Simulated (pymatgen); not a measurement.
# MnCuAs: X-ray powder diffraction

MnCuAs is orthorhombic, space group Pnma (No. 62). What is shown is a simulation from the crystal structure: Cu Kα₁ radiation (1.5406 Å), from 5° to 60°, kinematic theory, the atoms at rest. Only the 25 strongest lines are included.

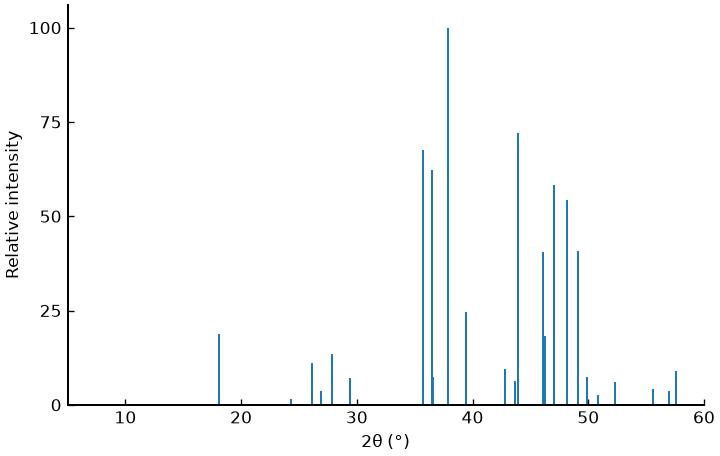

## Questions

1. What d belongs to the highest line, at 2θ = 37.84°?
2. Where would the line at 47.07° stand with Mo Kα radiation (0.71073 Å)?

## Answers

1. d = λ / (2 sin θ) = 1.5406 / (2 × sin 18.920°) = 2.376 Å; the planes are (211).
2. The spacing stays at 1.929 Å, so sin θ = 0.71073 / (2 × 1.929) = 0.1842 and 2θ = 21.2°.

Cost of the run (pymatgen, X-ray powder pattern, MnCuAs): 1.4 s of wall time on 1 thread of Arm Neoverse V2, shared host.
